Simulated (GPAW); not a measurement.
# Nb L₃-edge XANES of Nb on a Mo site in Si2Mo, part 3 of 3

What would an atomic-resolution core-loss or X-ray measurement see at and around this defect? System: Nb on a Mo site in Si2Mo.

GPAW 26.7.0; X-ray absorption from dipole matrix elements to empty bands, plane-wave PAW PBE.

So far. Step 5 (Spectrum with XCH, Nb atom 1): Main maxima below 26 eV (height): 2.2 eV (2.72) and 19.6 eV (0.53). At an L edge the dipole rule selects empty d (and weakly s) states on the absorber, and the strong line at the onset measures the empty part of its d band.

The database entry behind the starting cell is an old determination (1927), so it need not match the best structure at ambient conditions.

### 7. Spectrum with XCH, Si atom 9

The holes are 6.4 Å apart. The excited electron is kept in the cell, where it fills the lowest empty states and screens the hole. After the field has converged, empty bands are computed with the density fixed and the dipole matrix elements are summed.

The absorber has 1 Mo at 2.60 Å, 2 Si at 2.60 Å, 1 Mo at 2.61 Å, 1 Si at 2.61 Å, 1 Mo at 2.62 Å, 1 Si at 2.62 Å, 1 Nb at 2.62 Å, 1 Mo at 2.63 Å, 1 Si at 2.64 Å and 4 Si at 3.17 to 3.22 Å (14-fold; 2.6 Å from the defect atom).

xas.py reads:

```python
import numpy as np
from ase import Atoms
from ase.parallel import parprint, paropen
from gpaw import GPAW, PW, FermiDirac, Mixer, MixerDif, setup_paths
from gpaw.test import gen
setup_paths.insert(0, '.')
gen('Si', name='fch1s', xcname='PBE', corehole=(1, 0, 1), write_xml=True)
from gpaw.mpi import world
world.barrier()

atoms = Atoms('NbMo4Si10',
    cell=[[1.6, 4.8, -3.9305],
     [4.8, -1.6, -3.9305],
     [-1.6, -4.8, -3.9305]],
    scaled_positions=[[0.9989065, 0.0000485, 0.9986123],
     [0.19892, 0.3997723, 0.3988757],
     [0.5986419, 0.2006481, 0.1981345],
     [0.3988458, 0.7998891, 0.7987978],
     [0.7989763, 0.600092, 0.5985078],
     [0.3344371, 0.0007849, 0.3339351],
     [0.5306152, 0.4019548, 0.7325176],
     [0.933185, 0.2022623, 0.5306971],
     [0.7332494, 0.7976121, 0.135058],
     [0.1347035, 0.597972, 0.9328229],
     [0.6636164, 0.9998594, 0.6630839],
     [0.8623466, 0.4027733, 0.0640563],
     [0.2658216, 0.2005395, 0.8634886],
     [0.0644882, 0.7996805, 0.4661988],
     [0.4665723, 0.5981497, 0.2651273]],
    magmoms=[0.5, 0.0, 0.0, 0.0, 0.0, 0.0, 0.0, 0.0, 0.0, 0.0, 0.0, 0.0, 0.0, 0.0, 0.0],
    pbc=True)
atoms.calc = calc = GPAW(legacy_gpaw=True, mode=PW(400, force_complex_dtype=True), xc='PBE', setups={8: 'fch1s'},
    kpts={'size': (3, 3, 3), 'gamma': True}, occupations=FermiDirac(0.1),
    charge=-1, mixer=MixerDif(0.05, 8, 50), maxiter=150,
    convergence={'density': 0.0001, 'eigenstates': 1e-6}, txt='scf.txt')
energy = atoms.get_potential_energy() + calc.get_reference_energy()
ef = calc.get_fermi_level()
out = dict(energy=energy, fermi=ef, forces=atoms.get_forces().tolist(), magmoms=atoms.get_magnetic_moments().tolist())
parprint(f'all-electron energy {energy:.4f} eV, Fermi level {ef:.4f} eV')
ev = np.array([[calc.get_eigenvalues(k, s) for k in range(len(calc.get_ibz_k_points()))] for s in range(calc.get_number_of_spins())])
out['homo'], out['lumo'], out['counts'] = ev[ev < ef].max(), ev[ev > ef].min(), sorted(set((ev < ef).sum((0, 2)).tolist()))
out['filled'] = (ev[:, 0] < ef).sum(1).tolist()

from ase.units import Ha
from gpaw.xas import dipole_matrix_elements
nb = int(calc.get_number_of_electrons() / 2) + 121
top, nb = nb, nb + 8 + nb // 12
nscf = calc.fixed_density(kpts={'size': (4, 4, 4), 'gamma': True}, nbands=nb,
    convergence={'bands': top, 'eigenstates': 5e-3}, maxiter=60, txt='nscf.txt')
cell = atoms.cell.array
ops = [cell.T @ U.T @ np.linalg.inv(cell.T) for U in nscf.wfs.kd.symmetry.op_scc]
E = np.arange(-6, 28, 0.1)
fwhm = np.interp(E, [4, 25], [0.9, 3.5])
Y, X, zero, highest = 0, 0, 1e9, 1e9
for spin in range(nscf.get_number_of_spins()):
    wfs = nscf.wfs
    mine = wfs.bd.get_slice()  # this rank's bands
    A = dipole_matrix_elements(wfs.setups[8])
    eps = np.zeros((wfs.kd.nibzkpts, nb))
    d = np.zeros((3, A.shape[1], wfs.kd.nibzkpts, nb), complex)
    for kpt in wfs.kpt_u:
        if kpt.s == spin and 8 in kpt.P_ani:
            eps[kpt.k, mine] = kpt.eps_n * Ha
            d[:, :, kpt.k, mine] = (kpt.weight * wfs.nspins / 2) ** 0.5 * np.inner(A, kpt.P_ani[8])
    world.sum(eps)
    world.sum(d)
    T = np.einsum('amkn,bmkn->abkn', d, d.conj()).real
    T = sum(np.einsum('ai,ijkn,bj->abkn', R, T, R) for R in ops) / len(ops)
    empty = eps > ef
    zero, highest = min(zero, eps[empty].min()), min(highest, eps[:, top - 1].min())
    lines = [(eps, T, empty)] if spin == 0 else lines + [(eps, T, empty)]
for eps, T, empty in lines:
    f = np.einsum('aakn->akn', T).reshape(3, -1)
    x = eps.ravel() - zero
    w = np.interp(x, E, fwhm) / 2.35482
    g = np.exp(-0.5 * ((E[:, None] - x) / w) ** 2) / (w * (2 * np.pi) ** 0.5)
    Y = Y + (f * empty.ravel()) @ g.T
    X = X + (f * ~empty.ravel()) @ g.T
out.update(E=E.round(2).tolist(), xas=Y.tolist(), xes=X.tolist(), zero=zero, valid=highest - zero, nk=len(eps), nb=nb)
for i in range(0, len(E), 10):
    parprint(f'{E[i]:7.2f}', *(f'{v:10.3e}' for v in Y[:, i]))
import json
with paropen('out.json', 'w') as f:
    json.dump(out, f)
```

The run is started by

```sh
$ OMP_NUM_THREADS=1 mpirun -n 4 gpaw python xas.py
```

Numbers of over 12 decimals in the logs are rounded to 6 here.

The log of the run:

```text
Input parameters:
  charge: -1
  convergence: {density: 0.0001,
                eigenstates: 1e-06}
  kpts: {gamma: True,
         size: (3, 3, 3)}
  maxiter: 150
  mixer: {backend: pulay,
          beta: 0.05,
          method: difference,
          nmaxold: 8,
          weight: 50}
  mode: {ecut: 400.0,
         force_complex_dtype: True,
         name: pw}
  occupations: {fixmagmom: False,
[...]
3s:      -0.832019    -0.832268
3p:      -0.528006    -0.528057
*d:                   -0.145245
*f:                   -0.019937
-------------------------------
all-electron energy -621585.8732 eV, Fermi level 12.1790 eV
  -6.00  1.666e-63  5.475e-63  3.087e-61
  -5.00  9.690e-47  1.685e-46  7.329e-45
  -4.00  6.973e-33  7.525e-33  1.897e-31
  -3.00  6.115e-22  5.290e-22  5.537e-21
[...]
26.00  7.543e-06  7.505e-06  5.891e-06
  27.00  8.049e-06  8.004e-06  7.023e-06
[key lines of the parts left out:]
Converged after 20 iterations.
Dipole moment: (-0.076537, 0.180211, 0.235486) |e|*Ang
Free energy:   -141.423400
Fermi level: 12.17899
```

The job ended after 6.6 min (4 MPI ranks of Arm Neoverse V1, shared host; peak memory 0.8 GiB; 26 min of CPU time).

The Si K spectrum, Si atom 9, excited-electron core hole (neutral cell) (energy from the lowest empty level; intensity scaled to a mean of 1 over the first 20 eV):

```csv
E (eV),isotropic,ε ∥ x,ε ∥ y,ε ∥ z
-2.0,0.00,0.00,0.00,0.00
-0.5,0.03,0.04,0.03,0.02
1.0,0.88,1.10,1.10,0.45
2.5,1.38,1.38,1.43,1.33
4.0,1.70,1.62,1.56,1.91
5.5,1.49,1.42,1.43,1.63
7.0,1.36,1.20,1.22,1.66
8.5,1.11,1.09,1.08,1.17
10.0,0.96,1.03,1.05,0.79
11.5,0.82,0.83,0.83,0.79
13.0,0.74,0.73,0.72,0.76
14.5,0.63,0.60,0.59,0.69
16.0,0.59,0.57,0.57,0.65
17.5,0.72,0.65,0.65,0.86
19.0,0.77,0.78,0.78,0.74
20.5,0.75,0.82,0.82,0.61
22.0,0.70,0.78,0.78,0.55
23.5,0.62,0.69,0.69,0.48
25.0,0.61,0.67,0.67,0.49
26.5,0.70,0.75,0.74,0.61
```

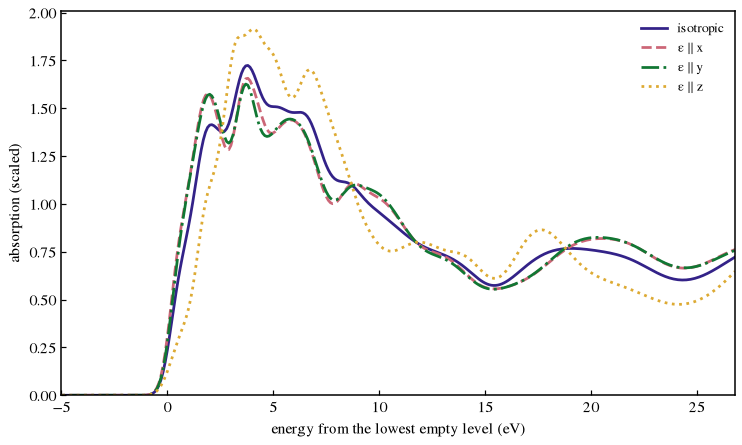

The Si K edge, Si atom 9, excited-electron core hole (neutral cell): main maxima at 2.1, 3.8 and 19.1 eV.

Main maxima below 24 eV (height): 2.1 eV (1.41), 3.8 eV (1.72) and 19.1 eV (0.77). A K edge sees empty p states on the absorber.

The total-energy difference is 1836.23 eV. The tabulated edge of the element is 1839 eV. The functional leaves an error of a few eV in such absolute values.

### 8. Spectrum with XCH, Si atom 11

The holes are 6.4 Å apart. The excited electron is kept in the cell, where it fills the lowest empty states and screens the hole. After the field has converged, empty bands are computed with the density fixed and the dipole matrix elements are summed.

The absorber has 1 Si at 2.58 Å, 4 Mo at 2.61 Å, 1 Si at 2.64 Å, 1 Nb at 2.64 Å, 3 Si at 2.64 Å and 4 Si at 3.19 Å (14-fold; 2.6 Å from the defect atom).

Changes to xas.py since step 7:

```diff
@@ -31,3 +31,3 @@
     pbc=True)
-atoms.calc = calc = GPAW(legacy_gpaw=True, mode=PW(400, force_complex_dtype=True), xc='PBE', setups={8: 'fch1s'},
+atoms.calc = calc = GPAW(legacy_gpaw=True, mode=PW(400, force_complex_dtype=True), xc='PBE', setups={10: 'fch1s'},
     kpts={'size': (3, 3, 3), 'gamma': True}, occupations=FermiDirac(0.1),
@@ -57,3 +57,3 @@
     mine = wfs.bd.get_slice()  # this rank's bands
-    A = dipole_matrix_elements(wfs.setups[8])
+    A = dipole_matrix_elements(wfs.setups[10])
     eps = np.zeros((wfs.kd.nibzkpts, nb))
@@ -61,5 +61,5 @@
     for kpt in wfs.kpt_u:
-        if kpt.s == spin and 8 in kpt.P_ani:
+        if kpt.s == spin and 10 in kpt.P_ani:
             eps[kpt.k, mine] = kpt.eps_n * Ha
-            d[:, :, kpt.k, mine] = (kpt.weight * wfs.nspins / 2) ** 0.5 * np.inner(A, kpt.P_ani[8])
+            d[:, :, kpt.k, mine] = (kpt.weight * wfs.nspins / 2) ** 0.5 * np.inner(A, kpt.P_ani[10])
     world.sum(eps)
```

The log of the run:

```text
Input parameters:
  charge: -1
  convergence: {density: 0.0001,
                eigenstates: 1e-06}
  kpts: {gamma: True,
         size: (3, 3, 3)}
  maxiter: 150
  mixer: {backend: pulay,
          beta: 0.05,
          method: difference,
          nmaxold: 8,
          weight: 50}
  mode: {ecut: 400.0,
         force_complex_dtype: True,
         name: pw}
  occupations: {fixmagmom: False,
[...]
3s:      -0.832019    -0.832268
3p:      -0.528006    -0.528057
*d:                   -0.145245
*f:                   -0.019937
-------------------------------
all-electron energy -621585.8332 eV, Fermi level 12.1899 eV
  -6.00  5.103e-64  5.307e-64  5.326e-61
  -5.00  3.983e-47  4.110e-47  1.260e-44
  -4.00  3.473e-33  3.552e-33  3.227e-31
  -3.00  3.552e-22  3.599e-22  9.189e-21
[...]
26.00  7.775e-06  7.772e-06  5.716e-06
  27.00  8.286e-06  8.290e-06  6.927e-06
[key lines of the parts left out:]
Converged after 20 iterations.
Dipole moment: (-0.081528, -0.040658, -0.045994) |e|*Ang
Free energy:   -141.383329
Fermi level: 12.18985
```

It took 6.6 min on 4 MPI ranks; peak memory 0.79 GiB; 27 min of CPU time.

The Si K spectrum, Si atom 11, excited-electron core hole (neutral cell) (energy from the lowest empty level; intensity scaled to a mean of 1 over the first 20 eV):

```csv
E (eV),isotropic,ε ∥ x,ε ∥ z
-2.0,0.00,0.00,0.00
-0.5,0.03,0.03,0.03
1.0,0.92,1.14,0.47
2.5,1.41,1.55,1.13
4.0,1.73,1.64,1.89
5.5,1.48,1.42,1.62
7.0,1.29,1.13,1.61
8.5,1.15,1.06,1.35
10.0,0.96,1.01,0.86
11.5,0.80,0.81,0.78
13.0,0.74,0.73,0.76
14.5,0.62,0.59,0.67
16.0,0.59,0.56,0.64
17.5,0.71,0.63,0.86
19.0,0.75,0.76,0.75
20.5,0.74,0.81,0.62
22.0,0.71,0.78,0.55
23.5,0.62,0.70,0.47
25.0,0.62,0.69,0.47
26.5,0.71,0.77,0.60
```

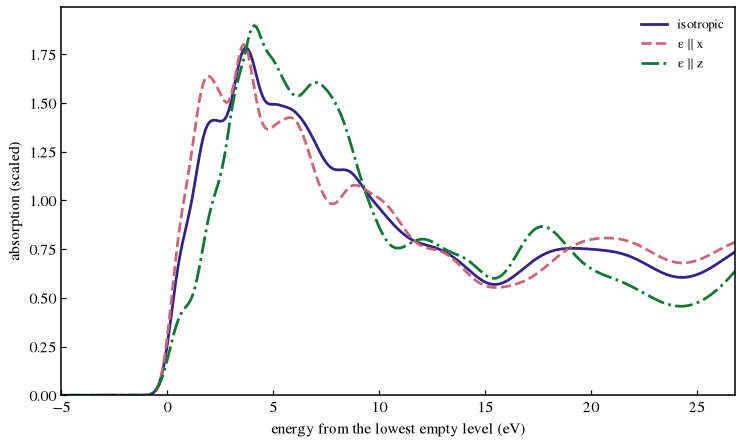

The Si K edge, Si atom 11, excited-electron core hole (neutral cell): main maxima at 3.7 and 19.1 eV.

Main maxima below 24 eV (height): 3.7 eV (1.78) and 19.1 eV (0.75). 

The total-energy difference is 1836.28 eV.

### 9. Site by site

```csv
atom,surroundings,onset shift (eV),energy of the highest intensity below 24 eV
9,"1 Mo at 2.60 Å, 2 Si at 2.60 Å, 1 Mo at 2.61 Å, 1 Si at 2.61 Å, 1 Mo at 2.62 Å, 1 Si at 2.62 Å, 1 Nb at 2.62 Å, 1 Mo at 2.63 Å, 1 Si at 2.64 Å and 4 Si at 3.17 to 3.22 Å (14-fold; 2.6 Å from the defect atom)",+0.00,3.8
11,"1 Si at 2.58 Å, 4 Mo at 2.61 Å, 1 Si at 2.64 Å, 1 Nb at 2.64 Å, 3 Si at 2.64 Å and 4 Si at 3.19 Å (14-fold; 2.6 Å from the defect atom)",+0.04,3.7
```

On one energy scale, from the first site's zero:

```csv
E (eV),atom 9,atom 11
-2.0,0.00,0.00
-1.0,0.00,0.00
0.0,0.24,0.23
1.0,0.88,0.90
2.0,1.41,1.40
3.0,1.46,1.49
4.0,1.70,1.74
5.0,1.51,1.49
6.0,1.48,1.46
7.0,1.36,1.30
8.0,1.12,1.16
9.0,1.07,1.11
10.0,0.96,0.97
11.0,0.86,0.85
12.0,0.78,0.78
13.0,0.74,0.74
14.0,0.67,0.67
15.0,0.59,0.58
16.0,0.59,0.58
17.0,0.68,0.66
18.0,0.75,0.73
19.0,0.77,0.75
20.0,0.76,0.75
21.0,0.74,0.74
22.0,0.70,0.71
23.0,0.65,0.65
24.0,0.61,0.61
25.0,0.61,0.62
26.0,0.67,0.68
```

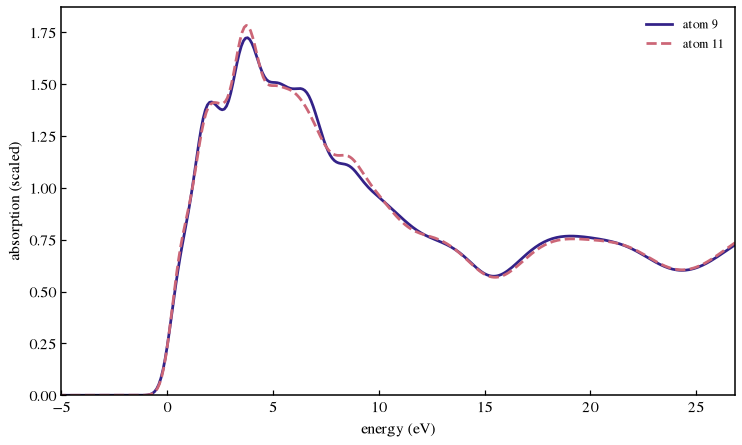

The sites' spectra.

### 10. Outcome

```json
{"absorber and edge": "Nb L₃, atom 1 of the ground-state input (counted from 1)", "surroundings": "8 Si at 2.62 Å, 2 Si at 2.64 Å and 4 Mo at 3.20 Å (14-fold; the defect atom itself)", "highest intensity below 24 eV": "2.2 eV above the zero, height 2.72"}
```

What this shows: The Nb L₃ edge of atom 1, with 8 Si at 2.62 Å, 2 Si at 2.64 Å and 4 Mo at 3.20 Å (14-fold; the defect atom itself), has its highest intensity of the first 24 eV at 2.2 eV above the zero, 2.7 times the mean level of the first 20 eV (Gaussian full width 1.66 eV up to 4 eV, rising linearly to 3.5 eV at 25 eV). The Si K spectra of the 2 sites differ in shape by up to 3 % r.m.s. after the best shift, and their zeros spread over 0.04 eV. At the Nb L₃ edge of atom 1 polarisation matters most near 4.4 eV, where the curves differ by 0.3 on this scale. The hole lies in one spin channel, while the script sums the empty states of both and takes the lower zero; where the two channels are split, this blurs and shifts the curve. Only the L₃ part is meant: spin–orbit coupling of the core level isn't computed and the L₂ copy isn't added. The script folds with a Gaussian, whereas the core hole's own line is a Lorentzian, so the onset is too steep and the first peak too high. The starting moments shrank to 0.00 μB or less, so this is hardly a magnetic state. In so small a cell the defects form an ordered array, and no site is far from one. The holes are only 6.4 Å apart, so the shape is probably not converged with cell size; no larger cell was run here. The mesh is coarse (0.31 Å⁻¹ between points), so small maxima may be mesh ripples. Lifetime broadening is put in by hand, and intensities beyond about 20 eV depend on it and on the partial waves; weight that the partial waves miss at high energy is lost.

[Banner, clock and machine lines of the logs are left out without a mark of their own.]

[Logs are printed without paths, hosts, clocks, repeated set-up lines and the standing remarks that a program may print on its own settings, such as how far it seeks lower states.]

[Hosts, paths, dates, database ids (printed as entryN), source tags and the programs' standing remarks are cut or masked in the printed files.]

[Lists of maxima count a maximum above −3 eV only where it reaches 4 % of the highest in the window and stands out from its surroundings by 2 % of it (1.5 % where it reaches 55 %); shoulders and weaker maxima are passed over, and of the rest the first, up to two pre-edge ones and the few strongest are named.]
